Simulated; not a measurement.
# The hydrogen interstitial H_i (bond centre, by S) in LaS2 (P2_1/c) at charge +1, part 2 of 2

How does the lattice of LaS2 (P2_1/c) respond to H_i (bond centre, by S) at charge +1, and which states lie at the filling edge? The model is a cell of 48 host atoms with 1 H put in.

Plane-wave PAW DFT, PBEsol; relaxation and single points of a defect supercell at fixed charge in a uniform background.

So far: The structure; Geometry, PBEsol.

### Step 2. Geometry, PBEsol (continued)

Level of this step: plane-wave PAW DFT, PBEsol; relaxation of all atoms of a defect supercell at fixed charge in a uniform background.

The steps of the relaxation (22 of 24):

```csv
step,energy less that of the first step (eV),largest force component (eV/Å)
1,0.0000,20.9009
2,-5.3856,9.5937
3,-8.7241,3.2894
4,-9.5934,1.0457
5,-9.7522,0.6004
6,-9.8314,0.8528
8,-9.9365,0.8121
9,-9.9487,0.3573
10,-10.0200,0.2052
11,-10.0256,0.0530
12,-10.0301,0.0893
13,-10.0461,0.1306
14,-10.0673,0.3312
15,-10.1046,0.4068
16,-10.1540,0.3825
17,-10.2055,0.2129
19,-10.2330,0.3615
20,-10.2365,0.2661
21,-10.2445,0.0441
22,-10.2447,0.0333
23,-10.2450,0.0247
24,-10.2450,0.0132
```

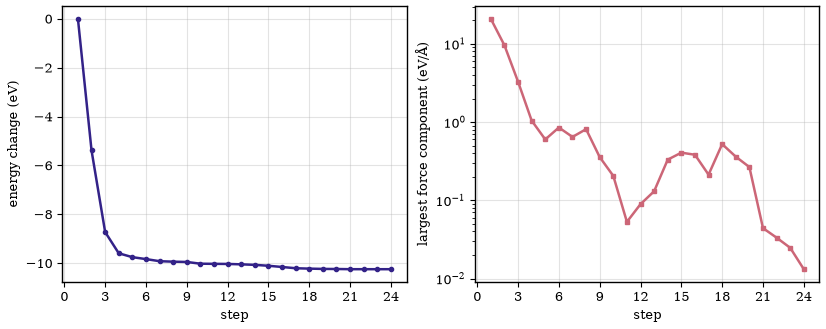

Energy and largest force along the relaxation.

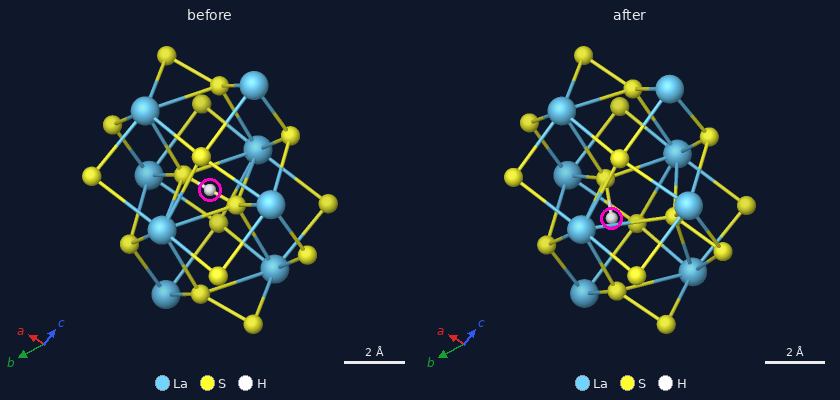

Before and after: the atoms that start within 5 Å of the centre. H49, which moves most, is ringed if it is among them.

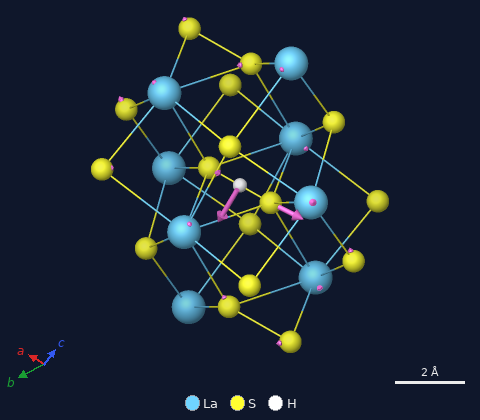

Displacements in the relaxation from the typed sites near the centre, scaled, the mean shift taken out; the longest in the cell stands for 1.26 Å.

The atoms that moved most (Å, from the sites as typed, ahead of the random displacement, the mean shift of all atoms taken out):

```csv
atom,dx,dy,dz,length
H49,-0.394,-0.818,0.875,1.261
S21,-0.033,-0.459,-0.683,0.824
S26,0.011,0.231,0.143,0.272
La7,0.162,-0.008,-0.084,0.183
S29,-0.119,-0.092,-0.079,0.170
S27,0.022,0.150,0.051,0.160
S23,0.028,0.003,0.149,0.152
S19,-0.006,0.136,0.023,0.139
```

The largest force component ends at 0.0132 eV/Å, within the tolerance of 0.02 eV/Å. The energy fell by 10.25 eV, counted from the randomly displaced start.

Neighbours of H49 at the end:

```csv
atom,distance (Å)
S29,1.396
S25,2.457
S21,2.462
S31,2.541
S41,2.586
La9,2.703
La15,3.256
La1,3.315
```

Among the atoms that came to bonding distance: S19–S21 2.16 Å (from 3.08).

### Step 3. Single point on the relaxed structure

This run also reports how far each state near the gap is spread.

The input, qp1.point/input.yaml:

```yaml
crystal:
  checkpoint: "../qp1.relax.run"
  host: checkpoint
total_charge: 1
basis:
  ecutwfc: 420
  xc_grid: 2
hamiltonian:
  xc: pbesol
kpoints:
  mp_grid: { grid: [1, 1, 1] }
scf:
  occupations: { method: fixed }
  max_iter: 60
output:
  forces: true
  eigenvalues: true
  charged_corrections:
    epsilon: [[8.03, 0.0, 0.07], [0.0, 9.13, 0.0], [0.07, 0.0, 10.73]]
    static_epsilon: [[16.66, 0.0, -0.42], [0.0, 20.71, 0.0], [-0.42, 0.0, 22.39]]
    defect_position: [0.25, 0.25, 0.0]
  eigenstates: { localisation: true }
  populations: true
  band_densities: [{ bands: [v1, v1] }, { bands: [c1, c1] }]
  write_density: true
  write_potential: true
  volumetric_format: npy
checkpoint:
  read: "../qp1.relax.run"
  write: "../qp1.point.run"
  compress: false
  write_wavefunctions: false
  write_every: 100000
```

Launch:

```bash
> dft run input.yaml --threads 4 --pin off --max-ram 6594MiB --backend cpu --events-out ev --progress --plain --runs-dir out
```

Numbers of over 12 decimals in the logs are rounded to 6 here.

Output:

```text
[...]
crystal.checkpoint: the structure is that of <dir>, a `relax` run, at its step 24: its result, under pbesol at a charge of 1 e; 49 atoms read, 0 with a starting moment; crystal.structure_sha256 for this input is
La: projections on atomic orbitals take those of the free atom [Kr 4d10] 4f0 5s2 5p6 5d1 6s2, of charge +0.00 (hamiltonian.pseudopotentials.projection_atoms); the dataset's partial waves leave at most 1.9e-5 of an orbital's norm unspanned inside its sphere
[...]
Crystal: 49 atoms, lattice volume = 1065.931 Å³
Basis set: ecut = 420 eV, 20813 PW (Γ), exchange–correlation on 180×180×180 points (8 copies of the dense FFT grid, shifted against one another)
Bands: 233, of which v1, the nominal top of the filled ones, is band 184 counted from 1 (183 counted from 0)
Symmetry: 1 space group operations
[...]
k-points: 1
[...]
SCF iter   1: F=—  HF=-127014.391616 eV  |F-HF|=—  |Δ(HF+E_count)|=         —  Δρ=1.25e-6  dr2=2.72e-8  ethr=2.34e-11  ⟨swp⟩=3.0  Hψ=568  notcnv=0
[...]
SCF iter   2: F=-127014.391616 eV  HF=-127014.391616 eV  |F-HF|=1.21e-9  |Δ(HF+E_count)|=  5.82e-10  Δρ=6.70e-7  dr2=4.63e-9  ethr=7.40e-12  ⟨swp⟩=8.0  Hψ=1266  notcnv=0
SCF 1 converged in 2 iterations: F = -127014.391616 eV  dr2 = 4.63e-9
[...]
SCF converged after 2 iterations
Free energy (F): -127014.391616 eV
[...]
Internal energy: -127014.391616 eV  (E = F + TS)
E sigma→0 (E₀):  -127014.391616 eV
Fermi energy:    9.597382 eV
[...]
--- Forces (eV/Å), atoms counted from 1 ---
  atom   1  La    -0.00041739    -0.00123231    -0.00181332
  atom   2  La     0.00110709    -0.00015087    -0.00032287
  [... 6 atoms left out ...]
  atom   9  La     0.00074741    -0.00068260    -0.00184628
  [... 11 atoms left out ...]
  atom  21  S      0.00039070     0.00088762    -0.00122150
  [... 1 atom left out ...]
  atom  23  S      0.00214555    -0.00182026    -0.00461003
  [... 1 atom left out ...]
  atom  25  S      0.00085673    -0.00158597    -0.00461155
  [... 3 atoms left out ...]
  atom  29  S     -0.00037581    -0.00133740     0.00230271
  [... 1 atom left out ...]
  atom  31  S     -0.00089097    -0.00016546    -0.00001296
  [... 1 atom left out ...]
  atom  33  S      0.00030273    -0.00097949     0.00015155
  [... 7 atoms left out ...]
  atom  41  S     -0.00077537     0.00074363     0.00009157
  [... 7 atoms left out ...]
  atom  49  H      0.00012116     0.00163289     0.00031853
  max |Σ_I F_I| component: 1.16e-5 eV/Å
[...]
F Makov-Payne    = n/a  (the rows are of the electrons' constant alone; dft place-levels tells what screens the charge)
[...]
--- Band table (eV) ---
[...]
--- Löwdin populations: 49 sites ---
  site symbol       q [e]
     0     La     10.5024
     1     La     10.5415
  [... 6 atoms left out ...]
     8     La     10.4947
  [... 11 atoms left out ...]
    20      S      6.0773
  [... 1 atom left out ...]
    22      S      6.0764
  [... 1 atom left out ...]
    24      S      6.0425
  [... 3 atoms left out ...]
    28      S      6.1108
  [... 1 atom left out ...]
    30      S      6.0266
  [... 1 atom left out ...]
    32      S      6.3057
  [... 7 atoms left out ...]
    40      S      6.3135
  [... 7 atoms left out ...]
    48      H      0.8841
  spilling = 0.004210 (of n_electrons = 368.000000)
--- Band densities, each state counted as filled ---
  window                                       electrons  max residual (eV)  cut levels
  bands: [v1, v1]                               2.000000             1.9e-9           0
  bands: [c1, c1]                               2.000000             5.7e-5           0
```

Run time: 6.7 s. Hardware: 4 threads of Arm Neoverse V2, shared host; peak memory 1.3 GiB; 24 s of CPU time.

States next to the filling edge at the first k-point, on the run's own zero (eigenstates.tsv). The participation number counts the atoms that a state is spread over, of 49; bands count from 0.

```csv
spin,band,energy (eV),occupation,participation,largest share on,share
both,178,8.595,2.00,26.7,S40,0.08
both,179,8.671,2.00,22.6,S21,0.08
both,180,8.797,2.00,20.7,S17,0.12
both,181,9.267,2.00,30.0,S34,0.05
both,182,9.406,2.00,12.5,S30,0.15
both,183,9.597,2.00,13.7,S27,0.15
both,184,10.023,0.00,34.9,La7,0.04
both,185,11.187,0.00,13.8,S28,0.17
both,186,11.272,0.00,17.7,S21,0.14
both,187,11.359,0.00,32.4,La3,0.05
both,188,11.400,0.00,31.2,La14,0.05
```

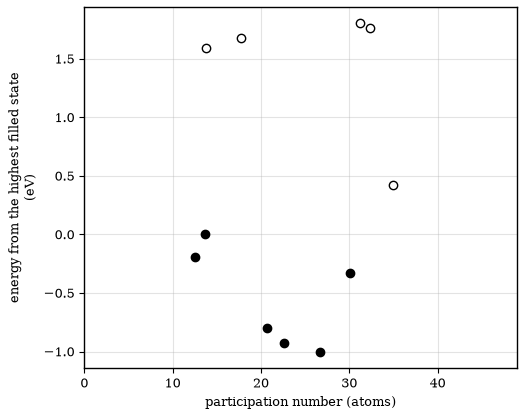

States next to the filling edge at the first k-point: energy against spread. Filled marks are occupied, open marks empty.

Under PBEsol at the zone centre alone, the highest filled state is spread over 14 of 49 atoms, and the lowest empty one, 0.43 eV above it, is spread over 35 of 49 atoms.

Valence electrons by atom (Löwdin), nearest atoms first, with the excess over far atoms of the same element, which can also hold differences between inequivalent host sites (the log counts sites from 0):

```csv
atom,distance from the centre (Å),electrons,excess
S29,0.96,6.111,-0.075
H49,1.26,0.884,-
S21,1.89,6.077,-0.109
La1,2.72,10.502,-0.038
La9,2.74,10.495,-0.045
S33,3.27,6.306,0.120
S41,3.29,6.314,0.128
S31,3.44,6.027,-0.159
```

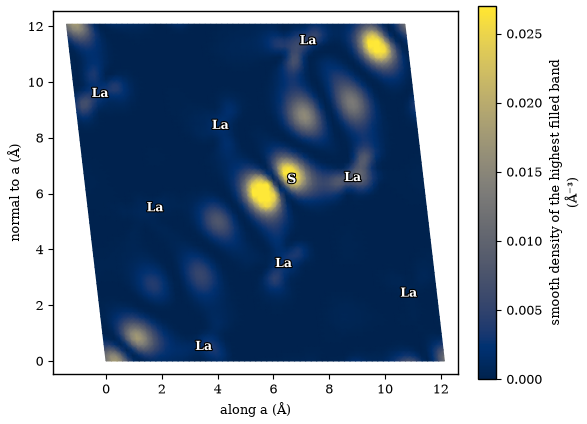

Smooth density of the highest filled band in the ab plane at fractional z = 1.000, through the centre, with atoms of La and S within 0.45 Å of it.

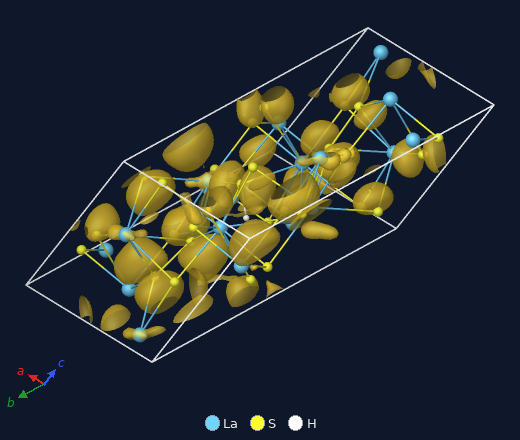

Surface of smooth density of the highest filled band = 0.0063 Å⁻³, which holds about 70 % of the integral of its size.

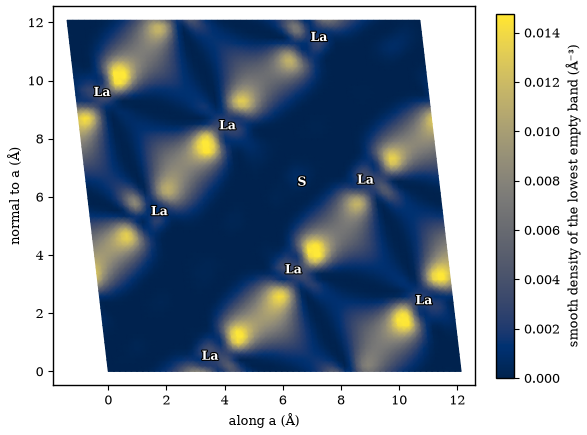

Smooth density of the lowest empty band in the ab plane at fractional z = 1.000, through the centre, with atoms of La and S within 0.45 Å of it.

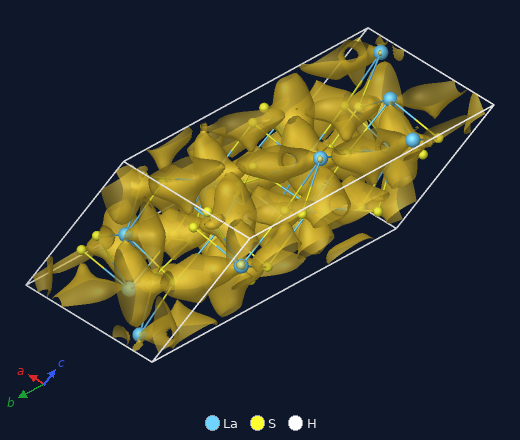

Surface of smooth density of the lowest empty band = 0.0032 Å⁻³, which holds about 70 % of the integral of its size.

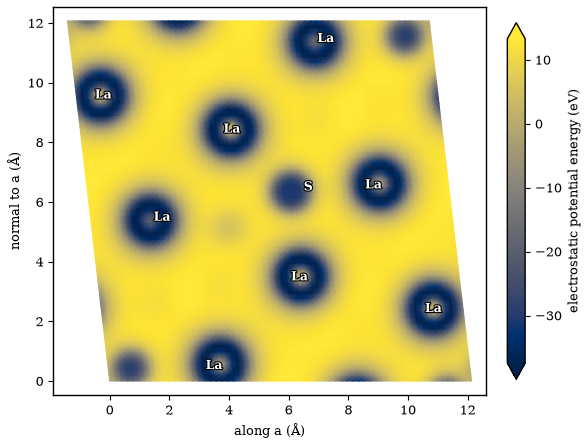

Electrostatic potential energy in the ab plane at fractional z = 1.000, through the centre, with atoms of La and S within 0.45 Å of it. With pseudopotentials it is smooth inside the atoms' cores, unlike the true potential.

From the caveats of place-levels on the PBEsol run of this state at the zone centre alone, each cut to its opening words:

- charge +1: how wide its charge is, is not read beside other atoms or cores, and a band state would take no correction
- charge +1: its only k-point is the zone centre, where a defect's energies can be off by tenths of an eV or more
- charge +1: the far atoms show a dipole or second moment of the defect's charge, for which the correction takes or leaves out 1.2 eV: further moments aren't read, and the [...]
- charge +1: its displacements don't fall off away from the defect: farther atoms stand 0.061 Å off the host's places

### Step 4. Results

| Property | Result |
| --- | --- |
| charge | +1 |
| total moment | none, the run has no spin polarisation |
| energy gained in the first finished relaxation of this state as set up | 10.25 eV, from the start as set up |
| largest displacement from the places given at the start | 1.26 Å |
| neighbours of H49 | S 1.40, S 2.46, S 2.46, S 2.54, S 2.59, La 2.70 Å |
| correction by place-levels, image charge and alignment (PBEsol) | -0.01 eV |
| highest filled state at the first k-point | spread over 14 of 49 atoms |
| lowest empty state at the first k-point | 0.43 eV above it, spread over 35 of 49 atoms |

What this shows: At charge +1 the cell relaxes by 10.25 eV from its start (a figure that depends in part on that start) in its first finished relaxation; after the last one (PBEsol) atoms stand up to 1.26 Å from the places given at the start; at the first k-point the highest filled state is spread over 14 of 49 atoms and the lowest empty one lies 0.43 eV above it. place-levels (PBEsol) holds charge +1 at 0 μB, and puts (+1/0) at 0.38 eV above the valence top, with a gap of 0.42 eV. The energy fell by 10.245 eV from the randomly displaced start; against the sites as typed, H49 ends farthest off, by 1.26 Å, once the mean shift is taken out. H49 ends 1.26 Å from where it was put, so the defect's name tells the start alone. Filled and empty levels lie under 1 eV apart, and no spin-polarised run was made, so a triplet could lie lower. What this leaves open: sampling at the zone centre alone can move energies of charged and open-shell states by tenths of an eV or more in cells of this size; the images are only 8.1 Å apart; PBEsol makes the gap too small and tends to spread out bound carriers; spin–orbit coupling, which can matter with heavy atoms, is left out.

[Logs are printed without paths, hosts, clocks, repeated set-up lines and the standing remarks that a program may print on its own settings, such as how far it seeks lower states.]

[Hosts, paths, dates, database ids (printed as entryN), source tags and the programs' standing remarks are cut or masked in the printed files.]

[A defect's name tells the site on which it was built; relaxed atoms can leave that site.]

[For some hosts the program warned that the k-mesh of the response run may be too coarse for force constants and the static dielectric constant; such warnings are not shown here.]
